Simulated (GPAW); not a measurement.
Cd vacancy in CdO has these O sites:
A. atom 12: 1 Cd at 2.22 Å, 3 Cd at 2.35 Å and 1 Cd at 2.36 Å (distorted square pyramidal), then 3 O at 3.15 Å and 1 O at 3.16 Å
B. atom 15: 6 Cd at 2.35 Å (octahedral), then 6 O at 3.32 Å and 6 O at 3.32 Å

Their O K edges were computed (GPAW, PBE, excited-electron core hole (neutral cell), 15-atom cell with 6.6 Å between holes, 5×5×5 k points, dipole transitions, Gaussian full width 0.9 eV up to 4 eV, rising linearly to 3.5 eV at 25 eV) and are given in random order.

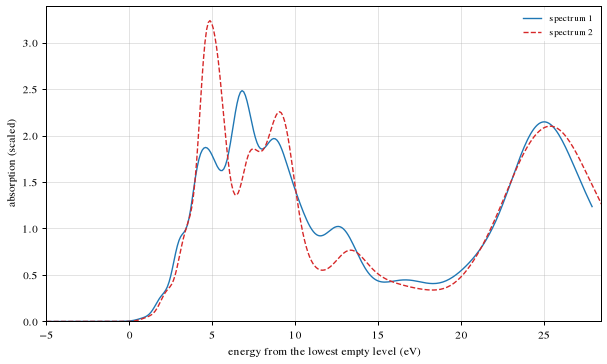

On one photon-energy scale, from the lowest onset; each scaled to a mean of 1 over its first 20 eV.

Q: Which spectrum belongs to which site?

Spectrum 1 is A (onset at +0.00 eV, maxima 4.6 eV (1.87), 6.8 eV (2.48) and 8.7 eV (1.97) above its own zero). Spectrum 2 is B (onset at +0.56 eV, maxima 4.3 eV (3.24), 8.5 eV (2.26) and 12.8 eV (0.77) above its own zero).

Measured cost of the runs behind these results (GPAW, PBE, spin-polarised, Cd7O8, 15 atoms, cutoff 450 eV), all on 4 MPI ranks of Arm Neoverse N1, shared host:

| run | k-mesh | spectrum's k-mesh | empty bands | core hole | runs | wall time |
| --- | --- | --- | --- | --- | --- | --- |
| SCF | 5×5×5 | – | – | – | 1 | 18 min |
| core-level spectrum | 4×4×4 | 5×5×5 | 99 | XCH | 2 | 35 min each |

[Hosts, paths, dates, database ids (printed as entryN), source tags and the programs' standing remarks are cut or masked in the printed files.]

[Lists of maxima count a maximum above −3 eV only where it reaches 4 % of the highest in the window and stands out from its surroundings by 2 % of it (1.5 % where it reaches 55 %); shoulders and weaker maxima are passed over, and of the rest the first, up to two pre-edge ones and the few strongest are named.]
